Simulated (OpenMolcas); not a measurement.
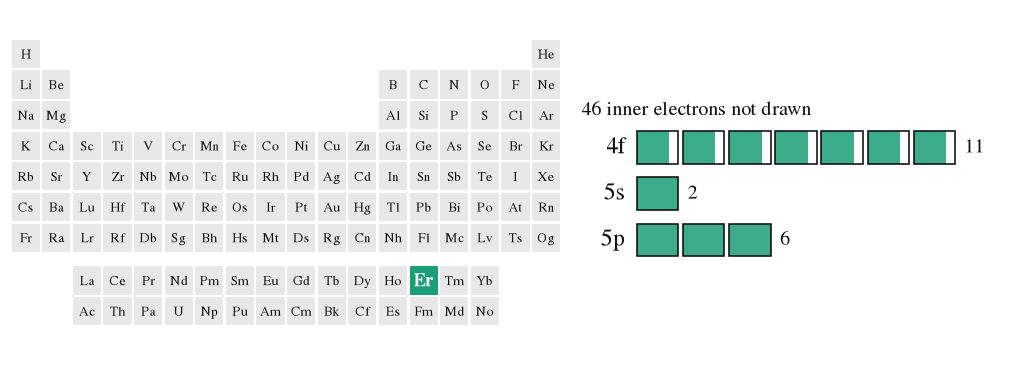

Left, the place of erbium in the periodic table; right, the outer shells of the leading configuration of the lowest level: a box for each of the 2l + 1 orbitals, shaded by the share of the shell that is filled, with the electron count at the right.

**Multiconfigurational calculation for Er³⁺ (part 1 of 2)**

System: Er³⁺, among 2 point charges of −0.5 e at 3.08 Å, linear (D∞h), whose field is part of the energies.
Method: state-averaged CASSCF, active space 11 electrons in the shell 4f, basis ANO-RCC-VTZP, DKH2 scalar Hamiltonian, spin-orbit coupling by RASSI with atomic mean-field integrals (OpenMolcas).

Input file:
```
&GATEWAY
Coord
1

Er 0.0 0.0 0.0
Basis=ANO-RCC-VTZP
Group=XYZ
NoMove
AngMom=0.0 0.0 0.0
AMFI
XField
1 Angstrom 0
0.000000 0.000000 3.080000 -0.500000
&SEWARD
&RASSCF
FileOrb=start.orb
Symmetry=2
Spin=4
nActEl=11 0 0
Inactive=15 12
Ras2=0 7
CIRoot=35 35 1
SDav=35
CIMx=300
Iter=120 100
PrWF=0.3
OrbListing=Nothing
MaxOrb=0
>>> COPY $Project.JobIph JOB001
&RASSCF
FileOrb=start.orb
Symmetry=2
Spin=2
nActEl=11 0 0
Inactive=15 12
Ras2=0 7
CIRoot=112 112 1
SDav=112
CIMx=300
Iter=120 100
PrWF=0.3
OrbListing=Nothing
MaxOrb=0
CIOnly
>>> COPY $Project.JobIph JOB002
&RASSI
NrOfJobIphs=2 30 63
1 2 3 4 5 6 7 8 9 10 11 12 13 14 15 16 17 18 19 20 21 22 23 24 25 26 27
28 29 30
1 2 3 4 5 6 7 8 9 10 11 12 13 14 15 16 17 18 19 20 21 22 23 24 25 26 27
28 29 30 31 32 33 34 35 36 37 38 39 40 41 42 43 44 45 46 47 48 49 50 51
52 53 54 55 56 57 58 59 60 61 62 63
IphNames
JOB001
JOB002
EJob
SpinOrbit
DIPRint=1.0
SOCoupling=1000.0
Subsets=2
Property=9
'ANGMOM' 1 'ANGMOM' 2 'ANGMOM' 3 'MLTPL  1' 1 'MLTPL  1' 2 'MLTPL  1' 3
'AMFI' 1 'AMFI' 2 'AMFI' 3
SOProperty=3
'ANGMOM' 1 'ANGMOM' 2 'ANGMOM' 3
```

The file start.orb holds starting orbitals from an earlier step. A driver script formed the levels outside the program, from RASSI's spin-orbit matrix and the active-space energies, averaged over the components of each term or state.

Hardware: 1 CPU thread, shared host.

Command:
```bash
OMP_NUM_THREADS=1 MOLCAS_MEM=2252 MOLCAS_PROJECT=a pymolcas a.inp > a.log  # once for each step of the input, in one work folder
```

Output (extracts):
```
--- SEWARD ---
Basis set label: ER.ANO-RCC...8S7P5D3F2G1H.

      Electronic valence basis set:
      ------------------
      Associated Effective Charge  68.000000 au
      Associated Actual Charge     68.000000 au
      Nuclear Model: Point charge

      Shell  nPrim  nBasis  Cartesian Spherical Contaminant
         s      25       8        X
         p      22       7        X
         d      15       5                 X
         f      11       3                 X
         g       4       2                 X
         h       2       1                 X
                  Relativistic Douglas-Kroll-Hess integrals:
                    - DKH order of Hamiltonian: 2
                    - DKH order of Properties : 0
                  Atomic mean-field integrals
--- RASSCF ---
Wave function specifications:
      -----------------------------

      Number of closed shell electrons          54
      Number of electrons in active shells      11
      Max number of holes in RAS1 space          0
      Max nr of electrons in RAS3 space          0
      Number of inactive orbitals               27
      Number of active orbitals                  7
      Number of secondary orbitals              70
      Spin quantum number                      1.5
      State symmetry                             2
Orbital specifications:
      -----------------------

      Symmetry species                           1   2
                                                ag  au
      Frozen orbitals                            0   0
      Inactive orbitals                         15  12
      Active orbitals                            0   7
      RAS1 orbitals                              0   0
      RAS2 orbitals                              0   7
      RAS3 orbitals                              0   0
      Secondary orbitals                        36  34
      Deleted orbitals                           0   0
      Number of basis functions                 51  53
      Number of CSFs                            35
      Number of root(s) required                35
      Iter CI   SX   CI       RASSCF       Energy    max ROT     max BLB   max BLB  Level Ln srch  Step   QN
          iter iter root      energy       change     param      element    value   shift minimum  type update
 Nr of preliminary CI iterations:   1
      Total energies have been shifted. Add               -13000.00 au
        1   1   11    0   -73.22722466    0.00E+00  -7.34E-02   16  32 2  3.67E-01*  0.00   0.00    SX    NO
        2   1   12    0   -73.25886508   -3.16E-02*  7.49E-02   13  29 2 -3.68E-01*  0.00   0.00    SX    NO
        3   1   11    0   -73.21809386    4.08E-02*  7.80E-02   13  29 2  4.44E-01*  0.00   0.00    SX    NO
        4   1   12    0   -73.21132325    6.77E-03*  8.30E-02   13  29 2 -4.26E-01*  0.00   0.00    SX    NO
        5   1   11    0   -73.17130180    4.00E-02* -4.43E-02   19  35 2  5.02E-01*  0.00   0.48    SX   YES
        6   1   10    0   -73.39078105   -2.19E-01* -2.95E-03   13  36 2  2.92E-02*  0.00   0.96    QN   YES
        7   1    8    0   -73.39167560   -8.95E-04*  8.18E-04   19  35 2  3.16E-03*  0.00   1.04    QN   YES
        8   1    8    0   -73.39169955   -2.39E-05* -1.16E-04   15  18 1 -7.19E-04*  0.00   0.97    QN   YES
        9   1    7    0   -73.39170028   -7.36E-07* -1.46E-05   12  25 2 -1.15E-04*  0.00   0.91    QN   YES
       10   1    4    0   -73.39170030   -1.27E-08*  8.84E-07    9  18 1  6.37E-06   0.00   1.02    QN   YES
       11   1    2    0   -73.39170030   -5.46E-12   7.44E-08   15  16 1 -3.94E-07   0.00   0.43    QN   YES
      Convergence after 11 iterations
       12   1    2    0   -73.39170030   -1.09E-11   7.44E-08   15  16 1 -4.47E-08   0.00   0.43    QN   YES
      Natural orbitals and occupation numbers for root  1
      sym 2:   1.214254   1.334367   1.837293   1.334367   1.721213   1.837293   1.721213
      Natural orbitals and occupation numbers for root  2
      sym 2:   1.228523   1.613205   1.964645   1.771477   1.414215   1.422149   1.585785
      Natural orbitals and occupation numbers for root  3
      sym 2:   1.228523   1.414215   1.771477   1.422149   1.964645   1.613205   1.585785
::    RASSCF root number  1 Total energy: -13073.47534901
::    RASSCF root number  2 Total energy: -13073.47533122
::    RASSCF root number  3 Total energy: -13073.47533122
::    RASSCF root number  4 Total energy: -13073.47527896
::    RASSCF root number  5 Total energy: -13073.47527896
::    RASSCF root number  6 Total energy: -13073.47519389
::    RASSCF root number  7 Total energy: -13073.47519389
::    RASSCF root number  8 Total energy: -13073.47507351
::    RASSCF root number  9 Total energy: -13073.47507351
::    RASSCF root number 10 Total energy: -13073.47490324
::    RASSCF root number 11 Total energy: -13073.47490324
::    RASSCF root number 12 Total energy: -13073.47464574
::    RASSCF root number 13 Total energy: -13073.47464574
::    RASSCF root number 14 Total energy: -13073.39217155
::    RASSCF root number 15 Total energy: -13073.39217155
::    RASSCF root number 16 Total energy: -13073.39174842
::    RASSCF root number 17 Total energy: -13073.39174842
::    RASSCF root number 18 Total energy: -13073.39170660
::    RASSCF root number 19 Total energy: -13073.39143006
::    RASSCF root number 20 Total energy: -13073.39143006
::    RASSCF root number 21 Total energy: -13073.39130642
::    RASSCF root number 22 Total energy: -13073.34409511
::    RASSCF root number 23 Total energy: -13073.34406964
::    RASSCF root number 24 Total energy: -13073.34406964
::    RASSCF root number 25 Total energy: -13073.34406719
::    RASSCF root number 26 Total energy: -13073.34406719
::    RASSCF root number 27 Total energy: -13073.34400809
::    RASSCF root number 28 Total energy: -13073.34400809
::    RASSCF root number 29 Total energy: -13073.34398305
::    RASSCF root number 30 Total energy: -13073.34398305
--- RASSCF ---
Wave function specifications:
      -----------------------------

      Number of closed shell electrons          54
      Number of electrons in active shells      11
      Max number of holes in RAS1 space          0
      Max nr of electrons in RAS3 space          0
      Number of inactive orbitals               27
      Number of active orbitals                  7
      Number of secondary orbitals              70
      Spin quantum number                      0.5
      State symmetry                             2
Orbital specifications:
      -----------------------

      Symmetry species                           1   2
                                                ag  au
      Frozen orbitals                            0   0
      Inactive orbitals                         15  12
      Active orbitals                            0   7
      RAS1 orbitals                              0   0
      RAS2 orbitals                              0   7
      RAS3 orbitals                              0   0
      Secondary orbitals                        36  34
      Deleted orbitals                           0   0
      Number of basis functions                 51  53
      Number of CSFs                           112
      Number of root(s) required               112
      Iter CI   SX   CI       RASSCF       Energy    max ROT     max BLB   max BLB  Level Ln srch  Step   QN
          iter iter root      energy       change     param      element    value   shift minimum  type update
 Nr of preliminary CI iterations:   1
        1   1    0    0-13073.26566456    0.00E+00   0.00E+00   15  31 2 -1.13E-02*  0.00   0.00    SX    NO
      Natural orbitals and occupation numbers for root  1
      sym 2:   1.608339   1.560212   1.544644   1.573610   1.544644   1.560212   1.608339
      Natural orbitals and occupation numbers for root  2
      sym 2:   1.608339   1.560212   1.544644   1.573610   1.544644   1.560212   1.608339
      Natural orbitals and occupation numbers for root  3
      sym 2:   1.502388   1.574489   1.592031   1.574489   1.582286   1.592031   1.582286
::    RASSCF root number  1 Total energy: -13073.39317187
::    RASSCF root number  2 Total energy: -13073.39317187
::    RASSCF root number  3 Total energy: -13073.39310393
::    RASSCF root number  4 Total energy: -13073.39310393
::    RASSCF root number  5 Total energy: -13073.39305043
::    RASSCF root number  6 Total energy: -13073.39305043
::    RASSCF root number  7 Total energy: -13073.39301401
::    RASSCF root number  8 Total energy: -13073.39301401
::    RASSCF root number  9 Total energy: -13073.39299312
::    RASSCF root number 10 Total energy: -13073.39299312
::    RASSCF root number 11 Total energy: -13073.39298632
::    RASSCF root number 12 Total energy: -13073.36630816
::    RASSCF root number 13 Total energy: -13073.36630816
::    RASSCF root number 14 Total energy: -13073.36596188
::    RASSCF root number 15 Total energy: -13073.36596188
::    RASSCF root number 16 Total energy: -13073.36573069
::    RASSCF root number 17 Total energy: -13073.36573069
::    RASSCF root number 18 Total energy: -13073.36559720
::    RASSCF root number 19 Total energy: -13073.36559720
::    RASSCF root number 20 Total energy: -13073.36555346
::    RASSCF root number 21 Total energy: -13073.35199175
::    RASSCF root number 22 Total energy: -13073.35195805
::    RASSCF root number 23 Total energy: -13073.35195805
::    RASSCF root number 24 Total energy: -13073.35185600
::    RASSCF root number 25 Total energy: -13073.35185600
::    RASSCF root number 26 Total energy: -13073.35168278
::    RASSCF root number 27 Total energy: -13073.35168278
::    RASSCF root number 28 Total energy: -13073.35143343
::    RASSCF root number 29 Total energy: -13073.35143343
::    RASSCF root number 30 Total energy: -13073.35110073
```

(Continued in part 2.) Outcome of the run: converged.

Run time: the OpenMolcas run behind this took 40 s (wall time) on one thread (processor not recorded).
